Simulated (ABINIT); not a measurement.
# Phonons of K

K in the cubic space group Im3̄m; a = 5.050 Å. Frequencies computed with LDA in ABINIT from force constants that density-functional perturbation theory gave on 4 × 4 × 4 wavevectors (a plane-wave cutoff of 871 eV and 8 × 8 × 8 k-points), at the computed lattice constants. The density of states beside it is slightly smoothed.

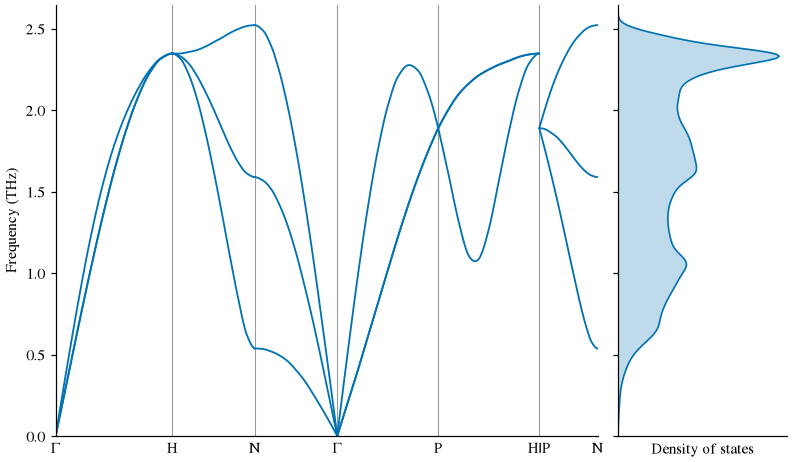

## Read from the plot

1. What do the slopes of the acoustic branches at Γ tell?
2. What is the highest frequency on the path, in THz and in meV?
3. How many atoms does the primitive cell hold, judging by the number of branches?
4. Which of the acoustic branches coincide along a line from Γ?

## Answers

1. The slopes of the acoustic branches next to Γ give speeds of sound towards H of 1.7 km/s for the two transverse waves and 2.2 km/s for the longitudinal one.
2. 2.52 THz, which is 10.4 meV.
3. One: there are 3 branches, three for each atom.
4. Along Γ–P, for example, the two lowest branches coincide: they are the transverse acoustic pair, which reaches 1.89 THz at P.

Wall times in the study that this comes from, which may hold more runs than are used here (ABINIT, LDA, K, 1 atom, k-mesh 8×8×8, cutoff 32 Ha), on shared hosts:

| run | q-mesh | hardware | wall time |
| --- | --- | --- | --- |
| single point | – | 4 MPI ranks of Arm Neoverse V1 | 13 s |
| phonons by linear response | 4×4×4 | 4 MPI ranks of Arm Neoverse V1 | 29 min |
| phonon dispersion | 4×4×4 | 1 thread of Arm Neoverse V1 | 0.52 s |

Each time is that of one step. Some steps read the files of earlier runs, which need not all be listed here.
